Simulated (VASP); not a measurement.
# NbC (Niobocarbide): structure and properties in VASP, part 3 of 4

Aim: relax NbC (Niobocarbide), then compute properties on the relaxed cell. The start is a cell from a database of measured crystal structures.

VASP 6.6.1; PBEsol with D3(BJ); plane waves and PAW (Nb_sv, C).

Still holding for the runs below: This run has no spin polarisation. Its electron count is odd, so without a moment it is a metal by construction.

So far. Step 5 (Band structure (PBEsol + D3(BJ))): There is no gap at this level. Step 6 (Density of states (PBEsol + D3(BJ))): The finer mesh and the other smearing move the Fermi level by +0.07 eV from the 9×9×9 run, one measure of the sampling error in the zero of the bands above. Of the states within 0.3 eV of the Fermi level, the largest shares in the PAW spheres are Nb d 55 % and C p 13 %. The rest lies in smaller channels or between the spheres.

**7. Zone-centre phonons (PBEsol + D3(BJ))**

Zone-centre modes test whether the atoms sit at a minimum within this cell. IBRION = 6 takes the force constants from differences of forces between displaced cells, so the forces must be tight.

Contents of INCAR:

```
SYSTEM = NbC
PREC = Accurate
ENCUT = 520
EDIFF = 1E-08
NELM = 100
ISMEAR = 1
SIGMA = 0.2
LREAL = .FALSE.
ALGO = Normal
GGA = PS
IVDW = 12
NBANDS = 14
LASPH = .TRUE.
LORBIT = 11
LWAVE = .FALSE.
LCHARG = .FALSE.
KPAR = 2
IBRION = 6
NFREE = 2
POTIM = 0.015
ISIF = 2
NSW = 1
```

Contents of POSCAR:

```
NbC
1.0
    0.0000000000      2.2081761473      2.2081761473
    2.2081761473      0.0000000000      2.2081761473
    2.2081761473      2.2081761473      0.0000000000
Nb C
1 1
Direct
    0.0000000000      0.0000000000      0.0000000000
    0.5000000000      0.5000000000      0.5000000000
```

Contents of KPOINTS:

```
Automatic mesh
0
Gamma
15 15 15
0 0 0
```

PAW data sets: Nb_sv and C (PBE family, release 64).

On the command line:

```console
$ mpirun -np 2 vasp_std
```

The log of the run:

```text
[... set-up lines as in an earlier step ...]
 entering main loop
       N       E                     dE             d eps       ncg     rms          rms(c)
DAV:   1     0.140365976929E+03    0.14037E+03   -0.90048E+03  3368   0.122E+03
DAV:   2    -0.181785330130E+02   -0.15854E+03   -0.15053E+03  4008   0.430E+02
DAV:   3    -0.249987988171E+02   -0.68203E+01   -0.66288E+01  4808   0.760E+01
DAV:   4    -0.254148573003E+02   -0.41606E+00   -0.41551E+00  4934   0.182E+01
DAV:   5    -0.254225804079E+02   -0.77231E-02   -0.77205E-02  4972   0.212E+00    0.135E+01
DAV:   6    -0.219396455039E+02    0.34829E+01   -0.90787E+00  5154   0.322E+01    0.370E+00
DAV:   7    -0.218559739435E+02    0.83672E-01   -0.47830E-01  4228   0.755E+00    0.258E+00
DAV:   8    -0.218521542642E+02    0.38197E-02   -0.15683E-01  4752   0.366E+00    0.124E+00
DAV:   9    -0.218437756570E+02    0.83786E-02   -0.34857E-02  3952   0.149E+00    0.343E-01
DAV:  10    -0.218440436913E+02   -0.26803E-03   -0.23915E-03  4870   0.545E-01    0.633E-02
DAV:  11    -0.218440146043E+02    0.29087E-04   -0.13038E-04  4598   0.114E-01    0.166E-02
DAV:  12    -0.218440123105E+02    0.22938E-05   -0.55512E-06  4844   0.316E-02    0.352E-03
DAV:  13    -0.218440121664E+02    0.14416E-06   -0.24686E-07  4406   0.463E-03    0.157E-03
DAV:  14    -0.218440121206E+02    0.45741E-07   -0.86442E-08  5268   0.348E-03    0.255E-04
DAV:  15    -0.218440121217E+02   -0.10923E-08   -0.22288E-09  2502   0.442E-04
   1 F= -.22801142E+02 E0= -.22800339E+02  d E =-.241030E-02
 Found     2 degrees of freedom:
 Finite differences POTIM= 0.01500 DOF=   2
 bond charge predicted
       N       E                     dE             d eps       ncg     rms          rms(c)
DAV:   1    -0.218381174159E+02    0.58947E-02   -0.58969E-01  8534   0.110E+01    0.138E-01
DAV:   2    -0.218425747595E+02   -0.44573E-02   -0.47616E-02  9690   0.228E+00    0.786E-02
DAV:   3    -0.218426068875E+02   -0.32128E-04   -0.68886E-04 12232   0.261E-01    0.436E-02
DAV:   4    -0.218425978065E+02    0.90810E-05   -0.37333E-05 14144   0.986E-02    0.941E-03
DAV:   5    -0.218425981304E+02   -0.32392E-06   -0.37770E-06  9936   0.173E-02    0.518E-03
DAV:   6    -0.218425980094E+02    0.12104E-06   -0.80983E-07 12656   0.161E-02    0.111E-03
DAV:   7    -0.218425980113E+02   -0.19077E-08   -0.54499E-08  9792   0.286E-03
   2 F= -.22799728E+02 E0= -.22798925E+02  d E =-.241043E-02
[...]
3 F= -.22799728E+02 E0= -.22798925E+02  d E =-.241045E-02
[...]
4 F= -.22799728E+02 E0= -.22798925E+02  d E =-.241043E-02
 Finite differences progress:
  Degree of freedom:   2/  2
  Displacement:        1/  2
  Total:               3/  4
 bond charge predicted
       N       E                     dE             d eps       ncg     rms          rms(c)
DAV:   1    -0.218438876598E+02   -0.12897E-02   -0.15054E+00  8064   0.757E+00    0.208E-01
DAV:   2    -0.218430040449E+02    0.88361E-03   -0.90526E-03 11742   0.796E-01    0.104E-01
DAV:   3    -0.218425864694E+02    0.41758E-03   -0.12841E-03  9122   0.291E-01    0.209E-02
DAV:   4    -0.218425980713E+02   -0.11602E-04   -0.13549E-04 10902   0.959E-02    0.163E-02
DAV:   5    -0.218425980700E+02    0.12164E-08   -0.48546E-06 11850   0.264E-02    0.368E-03
DAV:   6    -0.218425979982E+02    0.71878E-07   -0.51443E-07 11134   0.695E-03    0.153E-03
DAV:   7    -0.218425979844E+02    0.13720E-07   -0.43428E-08  9622   0.262E-03    0.868E-04
DAV:   8    -0.218425979792E+02    0.52989E-08   -0.51419E-09  5946   0.136E-03
   5 F= -.22799728E+02 E0= -.22798925E+02  d E =-.241043E-02
 Finite differences progress:
  Degree of freedom:   2/  2
  Displacement:        2/  2
  Total:               4/  4
```

Wall time 43 s (2 MPI ranks of Intel Xeon 6975P-C (Granite Rapids), shared host); peak memory 0.52 GiB.

OUTCAR, selected parts (step 7):

```text
   k-points           NKPTS =    120   k-points in BZ     NKDIM =    120   number of bands    NBANDS=     14

   NELECT =      17.0000    total number of electrons

 Edisp (eV)   -0.95713

 E-fermi :  13.0144

 k-point     1 :       0.0000    0.0000    0.0000
  band No.  band energies     occupation
    ...
      7      11.5915      2.00000
      8      11.6010      2.00000
      9      12.7285      2.06131
     10      12.7716      2.07088
     11      12.7716      2.07088
     12      13.3771     -0.02784
     13      13.4119     -0.01663
     14      21.0383      0.00000

 Edisp (eV)   -0.95713

  Total       0.00940    -0.00348    -0.00348     0.00000    -0.00000     0.00000
  in kB       0.69916    -0.25900    -0.25900     0.00000    -0.00000     0.00000
  external pressure =        0.06 kB  Pullay stress =        0.00 kB

 POSITION                                       TOTAL-FORCE (eV/Angst)
 -----------------------------------------------------------------------------------
      0.00000      0.00000      0.00000        -0.188426      0.000000      0.000000
      2.19318      2.20818      2.20818         0.188426      0.000000      0.000000
 -----------------------------------------------------------------------------------
    total drift:                                0.000149     -0.000000     -0.000000

  FREE ENERGIE OF THE ION-ELECTRON SYSTEM (eV)
  ---------------------------------------------------
  free  energy   TOTEN  =       -22.7997279889 eV

  energy  without entropy=      -22.7973175556  energy(sigma->0) =      -22.79892451

 Eigenvectors and eigenvalues of the dynamical matrix
 ----------------------------------------------------

   1 f  =   16.989036 THz   106.745261 2PiTHz  566.693238 cm-1    70.260975 meV
             X         Y         Z           dx          dy          dz
      0.000000  0.000000  0.000000     0.000000    0.338383    0.000000
      2.208176  2.208176  2.208176     0.000000   -0.941009    0.000000

   2 f  =   16.989036 THz   106.745261 2PiTHz  566.693238 cm-1    70.260975 meV
             X         Y         Z           dx          dy          dz
      0.000000  0.000000  0.000000    -0.338383    0.000000    0.000000
      2.208176  2.208176  2.208176     0.941009    0.000000    0.000000

   3 f  =   16.989036 THz   106.745261 2PiTHz  566.693238 cm-1    70.260975 meV
             X         Y         Z           dx          dy          dz
      0.000000  0.000000  0.000000     0.000000    0.000000   -0.338383
      2.208176  2.208176  2.208176     0.000000    0.000000    0.941009

   4 f/i=    0.000698 THz     0.004386 2PiTHz    0.023284 cm-1     0.002887 meV
             X         Y         Z           dx          dy          dz
      0.000000  0.000000  0.000000     0.941009    0.000000    0.000000
      2.208176  2.208176  2.208176     0.338383    0.000000    0.000000

   5 f/i=    0.000698 THz     0.004386 2PiTHz    0.023284 cm-1     0.002887 meV
             X         Y         Z           dx          dy          dz
      0.000000  0.000000  0.000000     0.000000    0.000000    0.941009
      2.208176  2.208176  2.208176     0.000000    0.000000    0.338383

   6 f/i=    0.000698 THz     0.004386 2PiTHz    0.023284 cm-1     0.002887 meV
             X         Y         Z           dx          dy          dz
      0.000000  0.000000  0.000000     0.000000   -0.941009    0.000000
      2.208176  2.208176  2.208176     0.000000   -0.338383    0.000000

 ELASTIC MODULI CONTR FROM IONIC RELAXATION (kBar)
 Direction    XX          YY          ZZ          XY          YZ          ZX
 --------------------------------------------------------------------------------
 XX           0.0000      0.0000      0.0000      0.0000      0.0000      0.0000
 YY           0.0000      0.0000      0.0000      0.0000      0.0000      0.0000
 ZZ           0.0000      0.0000      0.0000      0.0000      0.0000      0.0000
 XY           0.0000      0.0000      0.0000      0.0000      0.0000      0.0000
 YZ           0.0000      0.0000      0.0000      0.0000      0.0000      0.0000
 ZX           0.0000      0.0000      0.0000      0.0000      0.0000      0.0000
 --------------------------------------------------------------------------------

[... 6 parts as in an earlier step ...]

[... 10 further parts left out ...]
```

The last energy, forces, stress and levels in OUTCAR belong to the last displaced cell, not to the cell of POSCAR.

This step gave:

```yaml
bands: 14
irreducible_k_points: 120
pressure_of_the_cell: -0.02741 GPa
largest_force_of_the_cell: 0 eV/Å
```

The modes at Γ (shares of kinetic energy by element, %):

```
mode  frequency (cm⁻¹)  symmetry  Nb %  C %
   1               0.0  acoustic    89   11
   2               0.0  acoustic    89   11
   3               0.0  acoustic    89   11
   4             566.7       T1u    11   89
   5             566.7       T1u    11   89
   6             566.7       T1u    11   89
```

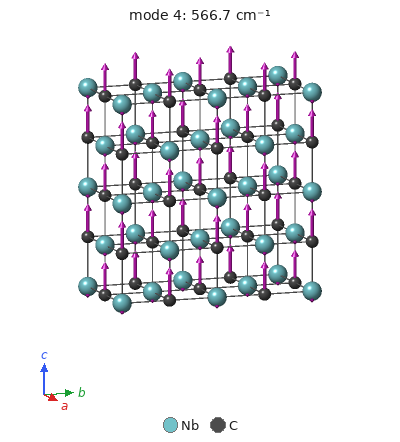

Displacement patterns of mode 4 at Γ; arrows are exaggerated. 1×2×2 conventional cells are drawn. Some periodic images of atoms are drawn too.

The three acoustic modes come out at zero, and all others are real. By the characters of their eigenvectors the optical modes sort into (cm⁻¹) infrared active: T1u 567.

**8. Volume scan with PBEsol + D3(BJ)**

An equation of state needs energies on both sides of the minimum, all on one mesh and cutoff.

Contents of INCAR:

```
SYSTEM = NbC
PREC = Accurate
ENCUT = 520
EDIFF = 1E-06
NELM = 100
ISMEAR = 0
SIGMA = 0.05
LREAL = .FALSE.
ALGO = Normal
GGA = PS
IVDW = 12
NBANDS = 14
LASPH = .TRUE.
LORBIT = 11
LWAVE = .FALSE.
LCHARG = .FALSE.
KPAR = 2
ISIF = 2
```

Contents of POSCAR:

```
NbC
1.0
    0.0000000000      2.1630986795      2.1630986795
    2.1630986795      0.0000000000      2.1630986795
    2.1630986795      2.1630986795      0.0000000000
Nb C
1 1
Direct
    0.0000000000      0.0000000000      0.0000000000
    0.5000000000      0.5000000000      0.5000000000
```

Contents of KPOINTS:

```
Automatic mesh
0
Gamma
9 9 9
0 0 0
```

On the command line:

```console
$ mpirun -np 2 vasp_std
```

The log of the run:

```text
[... set-up lines as in an earlier step ...]
 entering main loop
       N       E                     dE             d eps       ncg     rms          rms(c)
DAV:   1     0.150411612524E+03    0.15041E+03   -0.91327E+03   980   0.123E+03
DAV:   2    -0.169681188333E+02   -0.16738E+03   -0.15839E+03  1118   0.435E+02
DAV:   3    -0.247332070147E+02   -0.77651E+01   -0.75331E+01  1384   0.822E+01
DAV:   4    -0.252292851473E+02   -0.49608E+00   -0.49564E+00  1412   0.195E+01
DAV:   5    -0.252405920020E+02   -0.11307E-01   -0.11303E-01  1434   0.245E+00    0.145E+01
DAV:   6    -0.217395848332E+02    0.35010E+01   -0.84463E+00  1488   0.323E+01    0.402E+00
DAV:   7    -0.216872002952E+02    0.52385E-01   -0.43042E-01  1174   0.714E+00    0.291E+00
DAV:   8    -0.216872130944E+02   -0.12799E-04   -0.13055E-01  1456   0.330E+00    0.123E+00
DAV:   9    -0.216807737680E+02    0.64393E-02   -0.23889E-02  1100   0.123E+00    0.321E-01
DAV:  10    -0.216810758905E+02   -0.30212E-03   -0.25728E-03  1434   0.610E-01    0.523E-02
DAV:  11    -0.216810443911E+02    0.31499E-04   -0.13501E-04  1300   0.162E-01    0.112E-02
DAV:  12    -0.216810426868E+02    0.17043E-05   -0.60575E-06  1346   0.237E-02    0.444E-03
DAV:  13    -0.216810425993E+02    0.87525E-07   -0.28465E-07   798   0.697E-03
   1 F= -.22700219E+02 E0= -.22698707E+02  d E =-.302249E-02
```

The job ended after 3.2 s (2 MPI ranks; peak memory 0.28 GiB; 5.1 s of CPU time).

Parts of OUTCAR (step 8):

```text
   ENCUT  =  520.0 eV  38.22 Ry    6.18 a.u.   5.69  5.69  5.69*2*pi/ulx,y,z

   NELECT =      17.0000    total number of electrons

 E-fermi :  13.9128

 k-point     1 :       0.0000    0.0000    0.0000
  band No.  band energies     occupation
    ...
      7      12.4418      2.00000
      8      12.4418      2.00000
      9      13.6421      2.00000
     10      13.6421      2.00000
     11      13.6421      2.00000
     12      14.3934      0.00000
     13      14.3934      0.00000
     14      22.7464      0.00000

 Edisp (eV)   -1.01918

  Total       2.97400     2.97400     2.97400     0.00000     0.00000    -0.00000
  in kB     235.39269   235.39269   235.39269     0.00000     0.00000    -0.00000
  external pressure =      235.39 kB  Pullay stress =        0.00 kB

 POSITION                                       TOTAL-FORCE (eV/Angst)
 -----------------------------------------------------------------------------------
      0.00000      0.00000      0.00000         0.000000     -0.000000      0.000000
      2.16310      2.16310      2.16310        -0.000000      0.000000      0.000000
 -----------------------------------------------------------------------------------
    total drift:                                0.000000     -0.000000     -0.000000

  FREE ENERGIE OF THE ION-ELECTRON SYSTEM (eV)
  ---------------------------------------------------
  free  energy   TOTEN  =       -22.7002186852 eV

  energy  without entropy=      -22.6971961951  energy(sigma->0) =      -22.69870744

[... 4 parts as in an earlier step ...]

[... 12 further parts left out ...]
```

The scan keeps the cell's shape and the fractional positions fixed.

Numbers from this step:

```yaml
scf_cycles: 13
irreducible_k_points: 35
free_energy_toten: -22.70 eV
energy_at_zero_smearing: -22.70 eV
fermi_energy: 13.91 eV
pressure: 23.54 GPa
```

The pressure here is 23.54 GPa.

**9. Volume scan with PBEsol + D3(BJ) (run 2)**

INCAR is that of step 8.

Contents of POSCAR:

```
NbC
1.0
    0.0000000000      2.1783322707      2.1783322707
    2.1783322707      0.0000000000      2.1783322707
    2.1783322707      2.1783322707      0.0000000000
Nb C
1 1
Direct
    0.0000000000      0.0000000000      0.0000000000
    0.5000000000      0.5000000000      0.5000000000
```

KPOINTS is that of step 8.

On the command line:

```console
$ mpirun -np 2 vasp_std
```

The log of the run:

```text
[... set-up lines as in an earlier step ...]
 entering main loop
       N       E                     dE             d eps       ncg     rms          rms(c)
DAV:   1     0.144518627463E+03    0.14452E+03   -0.91619E+03   980   0.124E+03
DAV:   2    -0.177010696344E+02   -0.16222E+03   -0.15291E+03  1166   0.429E+02
DAV:   3    -0.249953528381E+02   -0.72943E+01   -0.69560E+01  1448   0.774E+01
DAV:   4    -0.253080312929E+02   -0.31268E+00   -0.31151E+00  1302   0.159E+01
DAV:   5    -0.253252381551E+02   -0.17207E-01   -0.17203E-01  1602   0.274E+00    0.141E+01
DAV:   6    -0.218293331938E+02    0.34959E+01   -0.85633E+00  1470   0.322E+01    0.390E+00
DAV:   7    -0.217625774219E+02    0.66756E-01   -0.43491E-01  1230   0.728E+00    0.279E+00
DAV:   8    -0.217607132719E+02    0.18642E-02   -0.13557E-01  1400   0.341E+00    0.122E+00
DAV:   9    -0.217541283443E+02    0.65849E-02   -0.25802E-02  1166   0.132E+00    0.349E-01
DAV:  10    -0.217543982654E+02   -0.26992E-03   -0.23358E-03  1360   0.565E-01    0.433E-02
DAV:  11    -0.217543733058E+02    0.24960E-04   -0.11414E-04  1318   0.142E-01    0.130E-02
DAV:  12    -0.217543719277E+02    0.13781E-05   -0.47963E-06  1306   0.225E-02    0.403E-03
DAV:  13    -0.217543719245E+02    0.32223E-08   -0.21619E-07   712   0.588E-03
   1 F= -.22752034E+02 E0= -.22750411E+02  d E =-.324596E-02
```

Run time: 3 s. Hardware: 2 MPI ranks; peak memory 0.27 GiB.

Parts of OUTCAR (step 9):

```text
   ENCUT  =  520.0 eV  38.22 Ry    6.18 a.u.   5.73  5.73  5.73*2*pi/ulx,y,z

   NELECT =      17.0000    total number of electrons

 E-fermi :  13.5860

 k-point     1 :       0.0000    0.0000    0.0000
  band No.  band energies     occupation
    ...
      7      12.1553      2.00000
      8      12.1553      2.00000
      9      13.3334      2.00000
     10      13.3334      2.00000
     11      13.3334      2.00000
     12      14.0456      0.00000
     13      14.0456      0.00000
     14      22.1548      0.00000

 Edisp (eV)   -0.99766

  Total       1.91530     1.91530     1.91530    -0.00000     0.00000     0.00000
  in kB     148.43808   148.43808   148.43808    -0.00000     0.00000     0.00000
  external pressure =      148.44 kB  Pullay stress =        0.00 kB

 POSITION                                       TOTAL-FORCE (eV/Angst)
 -----------------------------------------------------------------------------------
      0.00000      0.00000      0.00000         0.000000     -0.000000     -0.000000
      2.17833      2.17833      2.17833         0.000000      0.000000      0.000000
 -----------------------------------------------------------------------------------
    total drift:                                0.000000     -0.000000     -0.000000

  FREE ENERGIE OF THE ION-ELECTRON SYSTEM (eV)
  ---------------------------------------------------
  free  energy   TOTEN  =       -22.7520337801 eV

  energy  without entropy=      -22.7487878198  energy(sigma->0) =      -22.75041080

[... 4 parts as in an earlier step ...]

[... 12 further parts left out ...]
```

This step gave:

```
free energy (TOTEN)     : -22.75 eV
energy at zero smearing : -22.75 eV
Fermi energy            : 13.59 eV
pressure                : 14.84 GPa
```

The pressure falls from 23.54 to 14.84 GPa.

The run ends at a pressure of 14.84 GPa.

**10. Volume scan with PBEsol + D3(BJ) (run 3)**

INCAR is that of step 9.

Contents of POSCAR:

```
NbC
1.0
    0.0000000000      2.1933557266      2.1933557266
    2.1933557266      0.0000000000      2.1933557266
    2.1933557266      2.1933557266      0.0000000000
Nb C
1 1
Direct
    0.0000000000      0.0000000000      0.0000000000
    0.5000000000      0.5000000000      0.5000000000
```

KPOINTS is that of step 9.

On the command line:

```console
$ mpirun -np 2 vasp_std
```

The log of the run:

```text
[... set-up lines as in an earlier step ...]
 entering main loop
       N       E                     dE             d eps       ncg     rms          rms(c)
DAV:   1     0.143969213067E+03    0.14397E+03   -0.92919E+03   980   0.124E+03
DAV:   2    -0.175410224114E+02   -0.16151E+03   -0.15253E+03  1154   0.426E+02
DAV:   3    -0.248779030229E+02   -0.73369E+01   -0.70351E+01  1408   0.794E+01
DAV:   4    -0.253730140109E+02   -0.49511E+00   -0.49459E+00  1402   0.194E+01
[...]
DAV:  11    -0.218046470235E+02    0.21690E-04   -0.13271E-04  1418   0.143E-01    0.172E-02
DAV:  12    -0.218046444628E+02    0.25607E-05   -0.59463E-06  1262   0.273E-02    0.262E-03
DAV:  13    -0.218046444339E+02    0.28822E-07   -0.32810E-07   750   0.646E-03
   1 F= -.22781640E+02 E0= -.22779922E+02  d E =-.343662E-02
```

It took 3.2 s on 2 MPI ranks; peak memory 0.27 GiB.

From OUTCAR (step 10):

```text
 Edisp (eV)   -0.97700

  Total       0.92348     0.92348     0.92348     0.00000    -0.00000     0.00000
  in kB      70.11013    70.11013    70.11013     0.00000    -0.00000     0.00000
  external pressure =       70.11 kB  Pullay stress =        0.00 kB

 POSITION                                       TOTAL-FORCE (eV/Angst)
 -----------------------------------------------------------------------------------
      0.00000      0.00000      0.00000         0.000000      0.000000      0.000000
      2.19336      2.19336      2.19336        -0.000000     -0.000000     -0.000000
 -----------------------------------------------------------------------------------
    total drift:                                0.000000     -0.000000     -0.000000

  FREE ENERGIE OF THE ION-ELECTRON SYSTEM (eV)
  ---------------------------------------------------
  free  energy   TOTEN  =       -22.7816399188 eV

  energy  without entropy=      -22.7782033005  energy(sigma->0) =      -22.77992161

[... 1 part as in an earlier step ...]

[... 2 further parts left out ...]
[key lines of the parts left out:]
E-fermi :  13.2704
```

The pressure falls from 14.84 to 7.01 GPa.

The run ends at a pressure of 7.01 GPa.

**11. Volume scan with PBEsol + D3(BJ) (run 4)**

INCAR is that of step 10.

Contents of POSCAR:

```
NbC
1.0
    0.0000000000      2.2081761473      2.2081761473
    2.2081761473      0.0000000000      2.2081761473
    2.2081761473      2.2081761473      0.0000000000
Nb C
1 1
Direct
    0.0000000000      0.0000000000      0.0000000000
    0.5000000000      0.5000000000      0.5000000000
```

KPOINTS is that of step 10.

On the command line:

```console
$ mpirun -np 2 vasp_std
```

The log of the run:

```text
[... set-up lines as in an earlier step ...]
 entering main loop
       N       E                     dE             d eps       ncg     rms          rms(c)
[... 13 cycles as in an earlier step ...]
   1 F= -.22791265E+02 E0= -.22789466E+02  d E =-.359775E-02
```

Elapsed: 3.2 s, on 2 MPI ranks; peak memory 0.28 GiB.

From OUTCAR (step 11):

```text
 Edisp (eV)   -0.95713

[... 6 parts as in an earlier step ...]

[... 1 further part left out ...]
[key lines of the parts left out:]
E-fermi :  12.9651
```

The pressure falls from 7.01 to -0.06 GPa, so it vanishes between these two volumes.

(Part 3 of 4 ends here.)

[Lines on the potential files, build, host, timing and source positions are cut from VASP's logs without a mark.]

[Logs are printed without paths, hosts, clocks, repeated set-up lines and the standing remarks that a program may print on its own settings, such as how far it seeks lower states.]

[Hosts, paths, dates, database ids (printed as entryN), source tags and the programs' standing remarks are cut or masked in the printed files.]

[A measured line is paired with the nearest computed mode of its activity, which favours agreement.]

[In band tables of VASP the shares of atoms and orbitals are scaled to a sum of 1 inside the atoms' spheres.]
